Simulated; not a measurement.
**The (111) face of fcc Sr (6-atom slab): surface electronic structure**

Wanted: the bands by layer, the work function or ionisation potential, and valence spectra of the (111) face of fcc Sr (6-atom slab).

Calculated with an electronic-structure code; DFT, PBE, plane-wave PAW, default files, scalar-relativistic, in the first sound run; inputs show where later runs differ.

**1. Set-up**

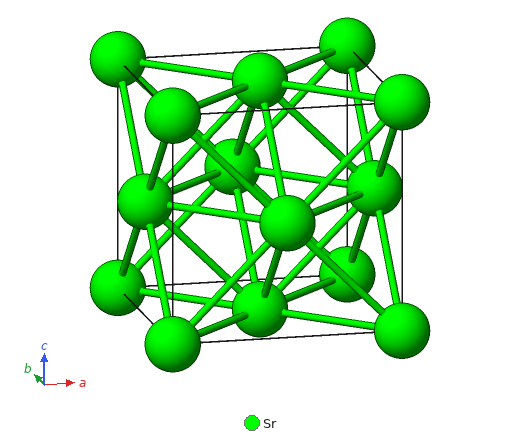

The starting structure, seen slightly off an axis (strontium green). This picture shows the conventional cell, with its axes. Some periodic images of atoms are drawn too.

**2. The crystal that the slab is cut from**

The crystal itself, as given and without relaxation, is the reference for what the surface changes.

input.yaml reads:

```yaml
crystal:
  lattice:
    - [0.0, 3.04235, 3.04235]
    - [3.04235, 0.0, 3.04235]
    - [3.04235, 3.04235, 0.0]
  atoms:
    - { symbol: Sr, position: [0.0, 0.0, 0.0] }
kpoints:
  mp_grid: { grid: [12, 12, 12] }
scf:
  occupations: { method: fermi_dirac, width: 0.05 }
  n_extra_bands: 12
hamiltonian:
  xc: pbe
  pseudopotentials: { kind: paw }
output:
  forces: true
  stress: true
  efg: { contact_densities: true }
  dos:
    projected: true
    de: 0.05
    e_range: [-30, 12]
    nscf_kmesh: { grid: [16, 16, 16] }
```

Command:

```sh
$ dft run input.yaml --threads 2 --pin off --max-ram 4096MiB --backend cpu --events-out ev --progress --plain --runs-dir out
```

Numbers of over 12 decimals in the logs are rounded to 6 here.

Output:

```text
scf.n_extra_bands = 12 over 5 filled bands (N_el = 10.0): the run solves 17 bands
Sr: output.efg is read without spin–orbit coupling, which moves field gradients at and beside such atoms by some per cent and up to a factor of two; PAW files take it under magnetization.noncollinear and magnetization.spin_orbit
Engine: dft, aarch64-unknown-linux-gnu
Pseudopotentials: kind: paw
Pseudopotential: Sr, paw, valence charge 10, recommended cutoff 420 eV (normal), Sr.paw
Functional definition: PBE
  parameter kappa = 0.804
  parameter beta = 0.066725
  exchange = pbe_x(kappa = kappa, mu = beta*pi^2/3)
  correlation = pbe_c(beta = beta)
Crystal: 1 atoms, lattice volume = 56.319 Å³
Basis set: ecut = 420 eV, 1067 PW (Γ), exchange–correlation on 60×60×60 points (8 copies of the dense FFT grid, shifted against one another)
Bands: 17, of which v1, the nominal top of the filled ones, is band 5 counted from 1 (4 counted from 0)
Symmetry: 48 space group operations
Space group: Fm-3m (ITA 225), of the structure as read, at distance tolerance 3.8e-5 Å
k-points: 72 of 1728
Non-local potential: Sr, projectors of the file, l = 0: 3, l = 1: 2, l = 2: 2
PAW form: soft (Blöchl's): semilocal exchange-correlation on the pseudo side does not see the compensation charge
PAW one-centre angular grid: Sr, 110 points (default); XC on 64 Gauss nodes
Initial density: superposition of atomic densities (neutral atoms: chi_scale 0, normalization atom), corrected by the library's trained network
Initial wavefunctions: pseudopotential atomic-orbital guess
Functional: x = pbe(κ = 0.804, μ = 0.219515), c = pbe(β = 0.066725)
SCF iter   1: F=—  HF=-3544.223804 eV  |F-HF|=—  |Δ(HF+E_count)|=         —  Δρ=9.03e-4  dr2=7.43e-4  ethr=1.77e-3  ⟨swp⟩=7.3  Hψ=8809  notcnv=0  defer=156
preconditioner: auto → none  [metal: Δε(μ)=0.017 eV  Ē_g=8.130 eV  σ=0.050 eV  W_gap=0.09  n_scr=8 (ndim 8)  ℏωp=7.0 eV  f_vac=0.000  D(μ)=1.58/eV (n_scr^D=14)  sad-step TF]
SCF iter   2: F=—  HF=-3544.224428 eV  |F-HF|=—  |Δ(HF+E_count)|=   6.24e-4  Δρ=5.26e-4  dr2=3.04e-4  ethr=7.43e-6  ⟨swp⟩=2.5  Hψ=2188  notcnv=0  defer=218
SCF iter   3: F=—  HF=-3544.224480 eV  |F-HF|=—  |Δ(HF+E_count)|=   5.19e-5  Δρ=2.41e-4  dr2=5.84e-5  ethr=3.04e-6  ⟨swp⟩=1.0  Hψ=908  notcnv=0  defer=218
SCF iter   4: F=—  HF=-3544.224457 eV  |F-HF|=—  |Δ(HF+E_count)|=   2.33e-5  Δρ=1.15e-4  dr2=8.91e-6  ethr=5.84e-7  ⟨swp⟩=2.0  Hψ=1207  notcnv=0  defer=218
SCF iter   5: F=—  HF=-3544.224454 eV  |F-HF|=—  |Δ(HF+E_count)|=   3.01e-6  Δρ=2.20e-5  dr2=3.29e-7  ethr=8.91e-8  ⟨swp⟩=2.7  Hψ=1263  notcnv=0  defer=218
SCF iter   6: F=-3544.224454 eV  HF=-3544.224454 eV  |F-HF|=2.50e-8  |Δ(HF+E_count)|=   1.45e-7  Δρ=7.25e-6  dr2=3.44e-8  ethr=1.00e-9  ⟨swp⟩=10.9  Hψ=7050  notcnv=0
SCF 1 converged in 6 iterations: F = -3544.224454 eV  dr2 = 3.44e-8
  greatest PAW one-centre occupation: 0.988 electrons in one spin orbital (limit 2), on the Sr atom at site 0 (counted from 0), in its partial waves of l = 0
NSCF: frozen V_eff on 145 k-points
SCF converged after 6 iterations
Free energy (F): -3544.224454 eV
Harris-Foulkes:  -3544.224454 eV  (|F-HF|=2.50e-8)
Internal energy: -3544.212057 eV  (E = F + TS)
E sigma→0 (E₀):  -3544.218255 eV
Entropy (-TS):   -0.012397 eV (-12.397 meV/atom)
Fermi energy:    4.900601 eV
--- Per-component energies (eV) ---
  E_band       = -138.259062
  E_kinetic    = 241.230200
  E_local      = -777.351444  (includes V_loc(G=0)·N_el)
  E_nonlocal   = 202.835907
  E_hartree    = 197.432507
  E_xc         = -171.135458
  E_vxc        = -159.123313  (∫ρ·V_xc dr)
  E_paw        = -2694.712317  (= ΣΔE_a)
  E_vpaw       = -40.710868  (= ΣTr[D̂ρ^β])
  E_aug_tail   = -0.000001  (compensation charges beyond the density's cutoff)
  E_ewald      = -542.511450
  E_smearing   = -0.012397  (= −TS)
  E_closure    = 0.000000  (closes the sum)
  Σ components = -3544.224454   (vs F -3544.224454, Δ=0.00e0)
--- Forces (eV/Å), atoms counted from 1 ---
  atom   1  Sr    -0.00000000    -0.00000000    -0.00000000
  max |Σ_I F_I| component: 8.22e-32 eV/Å
--- Stress (GPa, compression-positive) ---
       -0.302596      -0.000000       0.000000
       -0.000000      -0.302596       0.000000
        0.000000      -0.000000      -0.302596
  P = ⅓ Tr σ = -0.3026 GPa (-3.026 kbar)
--- PAW observables at the nuclei: V_zz in 10²¹ V/m², potentials from the cell's mean, atoms counted from 1 ---
  atom   1  Sr V_zz =    +0.000000   η = 0.0000   by run symmetry: forbidden
            electrostatic potential = -5503.309848 V   contact ρ = 401087.283664 e/Å³
--- Band table (eV; the first three rows and the last of 72) ---
  k-point 0: bands = [... 1 lower, -13.6210, -13.6210, -13.6210, 1.2992, 7.2329, 7.2329, 7.2329, 8.6634, ... 8 higher]
  k-point 1: bands = [... 1 lower, -13.6334, -13.6227, -13.6227, 1.4085, 7.0601, 7.2842, 7.2842, 8.5939, ... 8 higher]
  k-point 2: bands = [... 1 lower, -13.6669, -13.6272, -13.6272, 1.7263, 6.6494, 7.3838, 7.3838, 8.4946, ... 8 higher]
  k-point 71: bands = [... 1 lower, -13.7389, -13.7389, -13.6885, 4.9906, 5.5276, 5.5276, 7.0954, 9.9762, ... 8 higher]
```

Wall time 4.5 s (2 threads of Arm Neoverse V2, shared host); peak memory 0.34 GiB; 7.6 s of CPU time.

Numbers from this step:

```yaml
free_energy: -3544.2245 eV
energy_at_zero_smearing: -3544.2183 eV
smearing_term_ts: 0.01240 eV
fermi_energy: 4.901 eV
symmetry_operations: 48
pressure: -0.3026 GPa
zero_of_energy: Fermi level
share_of_occupied_states_in_no_projected_shell: 0.0533 of the occupied states in the window
dos_at_the_fermi_level: 1.048 states/eV/cell
```

The DOS has structure finer than the step of the table below, so its rows give means over 2 eV, whole bins alone (the curve runs from -20.2 to 11.3 eV). Peaks (eV: height): total -18.6: 40.4; Sr 4d* 0.4: 3.03, 2.7: 3.19, 4.1: 3.21, 4.8: 3.94; Sr 5s -1.1: 0.782, 0.3: 0.185, 4.1: 0.226, 5.3: 0.232; Sr 5p -1.6: 0.00673; Sr 4p -18.6: 40.4.

* holds the states left over by the projection beside any projected weight of its own. The DOS by E, zero at the Fermi level; means over each step; values in states/eV/cell:

```
E (eV)   total  Sr 4d*    Sr 5s    Sr 5p  Sr 4p
   -18    3.00       0  0.00764        0   2.99
   -16       0       0        0        0      0
   -14       0       0        0        0      0
   -12       0       0        0        0      0
   -10       0       0        0        0      0
    -8       0       0        0        0      0
    -6       0       0        0        0      0
    -4  0.0416  6.0e-5   0.0413   2.6e-4      0
    -2   0.485  0.0288    0.451  0.00536      0
     0    1.54    1.22    0.318  0.00165      0
     2    1.73    1.70   0.0308   1.4e-4      0
     4    2.10    2.02   0.0754   2.0e-4      0
     6    1.33    1.27   0.0633   1.9e-4      0
     8    1.78    1.77  0.00630   3.9e-5      0
    10    1.25    1.25   6.2e-4   1.3e-5      0
```

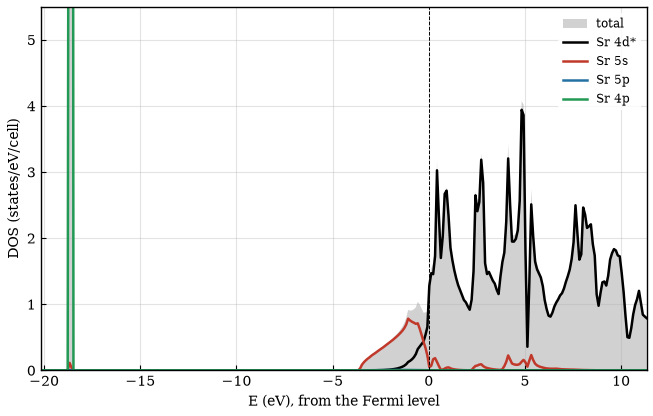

DOS, plotted against E. The peaks of deep states run off the scale.

Maxima picked by a test of local sharpness, so broad peaks and shoulders can be missing; peaks within 0.45 eV of a curve's cut are left out. Valence peaks, by row:

```
photon energy (eV)  binding energy (eV)  height (% of the maximum within 13 eV)  main shell  its share (%)
              21.2                 0.25                                     100      Sr 4d*          97.88
              40.8                 18.6                                    2492       Sr 4p          99.99
              40.8                 0.25                                     100      Sr 4d*          83.89
               400                 18.6                                    1776       Sr 4p          99.97
               400                  0.3                                     100      Sr 4d*          74.35
              1487                 18.6                                    3400       Sr 4p          99.97
              1487                  0.6                                     100       Sr 5s          65.17
              5415                 18.6                                    2097       Sr 4p          99.94
              5415                  0.9                                     100       Sr 5s          94.75
```

Recipe: projected DOS times atomic cross section and asymmetry factor (linear light, 10° from the polarisation), occupied states only, Fermi edge at 300 K, a Lorentzian width of 0.2 eV growing by 0.05 eV per eV of binding energy, and a resolution of 0.3 eV. Curves are cut 10 eV under the photon energy, above any shell that the free atom's threshold puts out of reach, or at the lower edge of the window: 11.2 eV at 21.2 eV, 20.2 eV at 40.8 eV, 20.2 eV at 400 eV, 20.2 eV at 1486.7 eV and 20.2 eV at 5414.7 eV. Matrix elements of the solid and inelastic losses aren't modelled, nor non-dipole terms, which matter above 3 keV.

How the area divides among the shells (%):

```
 shell  21.2 eV  40.8 eV  400 eV  1486.7 eV  5414.7 eV
 Sr 5s      6.9      1.2     2.5        2.6        5.5
 Sr 4p      0.0     96.8    94.9       96.6       94.3
Sr 4d*     92.9      2.1     2.6        0.8        0.2
```

Cross sections used, in Mb an electron:

```
 shell  21.2 eV  40.8 eV  400 eV  1486.7 eV  5414.7 eV
 Sr 5s    0.031    0.028  0.0015     1.6e-4     1.2e-5
 Sr 4p        -     0.63   0.017     0.0018     7.3e-5
Sr 4d*      2.5     0.21  0.0073     2.4e-4     2.6e-6
```

At the Fermi level the DOS is 1.05 states/eV a cell.

**3. Relaxation**

System of this step: Sr. The cell holds 6 atoms: 6 Sr. Cell: a = 4.303 Å, b = 4.303 Å, c = 33.565 Å, α = 90.0°, β = 90.0°, γ = 60.0°. It derives from Sr. How the cell was made: stoichiometric; both faces alike. Regions: L1, 1 atom (1 Sr); L2, 1 atom (1 Sr); L3, 1 atom (1 Sr); rest, 3 atoms (3 Sr). Vacuum lies along c.

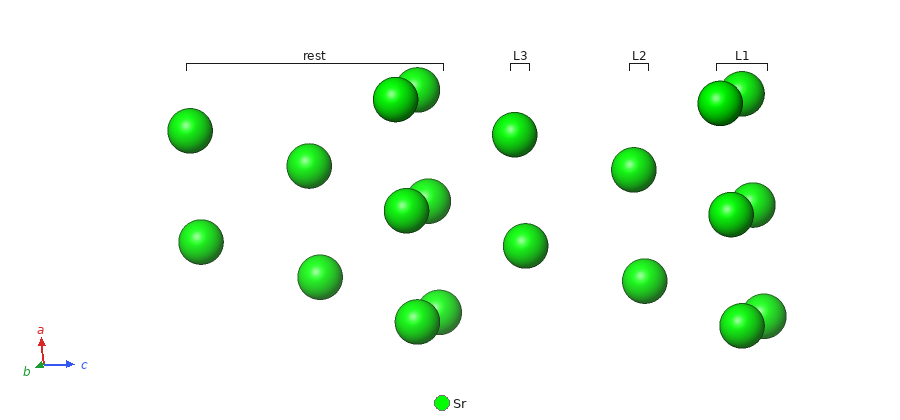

The cell of this step (strontium green). 2×1×1 cells are drawn. Some periodic images of atoms are drawn too.

The cut or typed positions aren't at rest, and spectra shift with geometry, so the relaxation comes first. 2 atoms are held to stand for the bulk.

input.yaml reads:

```yaml
crystal:
  lattice:
    - [4.3025326315, 0.0, 0.0]
    - [2.1512663157, 3.7261025595, 0.0]
    - [0.0, 0.0, 33.5650159147]
  atoms:
    - { symbol: Sr, position: [0.0, 0.0, 0.7616566] }
    - { symbol: Sr, position: [0.333333333, 0.333333333, 0.65699396] }
    - { symbol: Sr, position: [0.666666667, 0.666666667, 0.55233132] }
    - { symbol: Sr, position: [1.0, 0.0, 0.44766868] }
    - { symbol: Sr, position: [0.333333333, 0.333333333, 0.34300604] }
    - { symbol: Sr, position: [0.666666667, 0.666666667, 0.2383434] }
kpoints:
  mp_grid: { grid: [12, 12, 1] }
scf:
  occupations: { method: fermi_dirac, width: 0.05 }
  n_extra_bands: 8
hamiltonian:
  xc: pbe
  pseudopotentials: { kind: paw }
output:
  forces: true
  write_potential: true
  volumetric_format: []
relax:
  f_tol: 0.03
  max_steps: 45
  constraints: [{ sites: [2, 3] }]
```

Output:

```text
[...]
Crystal: 6 atoms, lattice volume = 538.104 Å³
Basis set: ecut = 420 eV, 10439 PW (Γ), exchange–correlation on 60×60×450 points (8 copies of the dense FFT grid, shifted against one another)
Bands: 38, of which v1, the nominal top of the filled ones, is band 30 counted from 1 (29 counted from 0)
Symmetry: 12 space group operations
[...]
k-points: 19 of 144
[...]
SCF iter   1: F=—  HF=-21264.725987 eV  |F-HF|=—  |Δ(HF+E_count)|=         —  Δρ=2.69e-3  dr2=3.42e0  ethr=1.77e-3  ⟨swp⟩=14.7  Hψ=4701  notcnv=0
[...]
SCF iter   6: F=-21264.658766 eV  HF=-21264.658768 eV  |F-HF|=1.59e-6  |Δ(HF+E_count)|=   3.51e-6  Δρ=1.23e-5  dr2=2.31e-6  ethr=3.75e-8  ⟨swp⟩=14.7  Hψ=7813  notcnv=0
SCF 1 converged in 6 iterations: F = -21264.658766 eV  dr2 = 2.31e-6
[...]
relax step   1: F+E_penalty+E_count = -21264.65876633 eV  Δ(F+E_penalty+E_count) = +0.000e0 eV  max|allowed force component| = 9.039e-2 eV/Å  Δτ_max = 0.0000 Å  (6 SCF iters, dr2 threshold 2.25e-5 eV, accepted)
[...]
iter 1 solved again at ethr=1.36e-4 eV; its pass at ethr=3.10e-3 eV (dr2=8.17e-2 eV) is discarded
[...]
SCF iter   7: F=-21264.667497 eV  HF=-21264.667497 eV  |F-HF|=3.38e-8  |Δ(HF+E_count)|=   3.59e-8  Δρ=2.01e-6  dr2=5.71e-8  ethr=1.67e-10  ⟨swp⟩=11.6  Hψ=5586  notcnv=0
SCF 2 converged in 7 iterations: F = -21264.667497 eV  dr2 = 5.71e-8
relax step   2: F+E_penalty+E_count = -21264.66749652 eV  Δ(F+E_penalty+E_count) = -8.730e-3 eV  max|allowed force component| = 6.121e-2 eV/Å  Δτ_max = 0.0702 Å  (7 SCF iters, accepted)
[...]
SCF iter   8: F=-21264.673611 eV  HF=-21264.673611 eV  |F-HF|=2.72e-9  |Δ(HF+E_count)|=   1.64e-8  Δρ=6.83e-7  dr2=6.78e-9  ethr=1.67e-10  ⟨swp⟩=10.7  Hψ=5160  notcnv=0
SCF 3 converged in 8 iterations: F = -21264.673611 eV  dr2 = 6.78e-9
relax step   3: F+E_penalty+E_count = -21264.67361076 eV  Δ(F+E_penalty+E_count) = -6.114e-3 eV  max|allowed force component| = 1.329e-2 eV/Å  Δτ_max = 0.1427 Å  (8 SCF iters, accepted)
NSCF: frozen V_eff on 19 k-points
the band table was solved once a step of the walk had ended and its energy, with any forces and stress, was formed, with the checks that follow a solve (3884 applications of the Hamiltonian). They found nothing against the state; the energy, forces and stress were not computed again (output.eigenvalues in the input reference)
WARN: The output density's exchange-correlation potential varies sharply where the density is thin. Do not read a vacuum level from v_tot or v_xc, or from such a field of the output density. On a cell that repeats whose density bears no net charge and no dipole along the vacuum's axis use v_es (v_loc + v_h of the components); under efield.dipole_correction with no amplitude use v_es + v_field, which holds any externa [...]
SCF converged after 8 iterations
Free energy (F): -21264.673611 eV
[...]
Internal energy: -21264.605343 eV  (E = F + TS)
E sigma→0 (E₀):  -21264.639477 eV
Entropy (-TS):   -0.068268 eV (-11.378 meV/atom)
Fermi energy:    2.205113 eV
[...]
--- Forces (eV/Å), atoms counted from 1 ---
  atom   1  Sr    -0.00000000    -0.00000000     0.01328501
  atom   2  Sr     0.00000000    -0.00000000    -0.01059310
  atom   3  Sr     0.00000000     0.00000000    -0.04562930
  atom   4  Sr    -0.00000000     0.00000000     0.04562930
  atom   5  Sr     0.00000000     0.00000000     0.01059310
  atom   6  Sr     0.00000000     0.00000000    -0.01328501
  max |Σ_I F_I| component: 1.04e-17 eV/Å
--- Band table (eV; the first three rows and the last of 19) ---
  k-point 0: bands = [... 26 lower, -0.7560, -0.2379, 0.3588, 0.8697, 2.3026, 2.4662, 2.7425, 3.1639, ... 4 higher]
  k-point 1: bands = [... 26 lower, -0.6629, -0.1468, 0.4492, 0.9654, 2.3062, 2.4929, 2.7662, 3.1660, ... 4 higher]
  k-point 2: bands = [... 26 lower, -0.3931, 0.1153, 0.7065, 1.2355, 2.3132, 2.5634, 2.8307, 3.1566, ... 4 higher]
  k-point 18: bands = [... 26 lower, 2.0137, 2.0372, 2.1266, 2.1266, 2.2991, 2.2998, 2.2998, 2.5478, ... 4 higher]
--- Relaxed structure (3 steps of the walk, 3 accepted, 0 SCFs on fresh bases) ---
  F+E_penalty+E_count = -21264.67361076 eV   max|allowed force component| = 1.329e-2 eV/Å
  atoms:
    - { symbol: Sr, position: [1.0573656083397107e-18, -2.1147312166548466e-18, 0.755313] }
    - { symbol: Sr, position: [0.333333, 0.333333, 0.655085] }
    - { symbol: Sr, position: [0.666667, 0.666667, 0.55233132] }
    - { symbol: Sr, position: [1.000000, 0, 0.447669] }
    - { symbol: Sr, position: [0.333333, 0.333333, 0.344915] }
    - { symbol: Sr, position: [0.666667, 0.666667, 0.244687] }
```

Run time: 31 s. Hardware: 2 threads; peak memory 0.79 GiB; 60 s of CPU time.

The steps of the relaxation:

```
step  energy less that of the first step (eV)  largest force component (eV/Å)
   1                                   0.0000                          0.0904
   2                                  -0.0087                          0.0612
   3                                  -0.0148                          0.0133
```

Forces are held to the 12 operations that the run works with; a distortion that breaks them can't arise in this run.

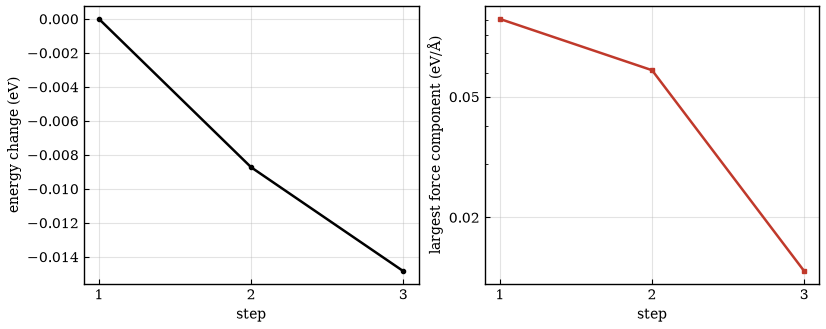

Energy and largest force along the relaxation.

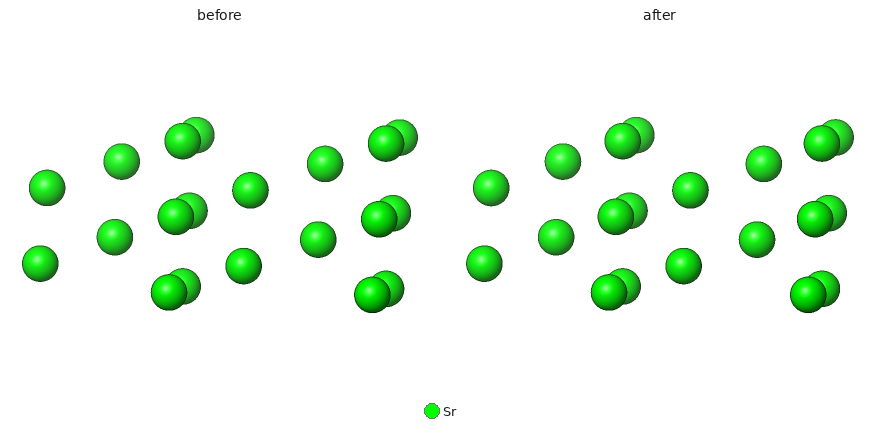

Before and after, at one scale.

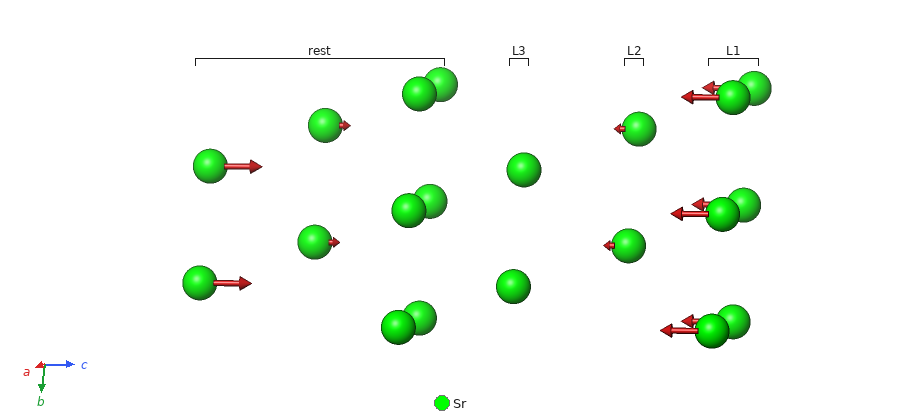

Displacements in the relaxation, exaggerated; the longest in the cell stands for 0.21 Å. 1×2×1 cells are drawn. Some periodic images of atoms are drawn too.

The atoms that moved most (Å):

```
atom     dx     dy      dz  length
 Sr6  0.000  0.000   0.213   0.213
 Sr1  0.000  0.000  -0.213   0.213
 Sr5  0.000  0.000   0.064   0.064
 Sr2  0.000  0.000  -0.064   0.064
```

Final coordinates:

```xyz
6
Lattice="4.3025 0.0000 0.0000 2.1513 3.7261 0.0000 0.0000 0.0000 33.5650" Properties=species:S:1:pos:R:3
Sr    0.0000    0.0000   25.3521
Sr    2.1513    1.2420   21.9880
Sr    4.3025    2.4841   18.5390
Sr    4.3025    0.0000   15.0260
Sr    2.1513    1.2420   11.5771
Sr    4.3025    2.4841    8.2129
```

Numbers from this step:

```
free energy               : -21264.6736 eV
energy at zero smearing   : -21264.6395 eV
smearing term TS          : 0.06827 eV
Fermi energy              : 2.205 eV
symmetry operations       : 12
work function, upper face : 2.583 eV
work function, lower face : 2.583 eV
```

The relaxation ends 2.5 meV an atom lower, with a largest force component of 0.013 eV/Å on the free atoms.

(Part 1 of 3 ends here.)

[Logs are printed without paths, hosts, clocks, repeated set-up lines and the standing remarks that a program may print on its own settings, such as how far it seeks lower states.]

[Hosts, paths, dates, database ids (printed as entryN), source tags and the programs' standing remarks are cut or masked in the printed files.]

[Maps of the electrostatic potential energy from the program leave out the sawtooth potential of an applied field or a dipole correction, so their vacuum need not be flat; work functions include it.]
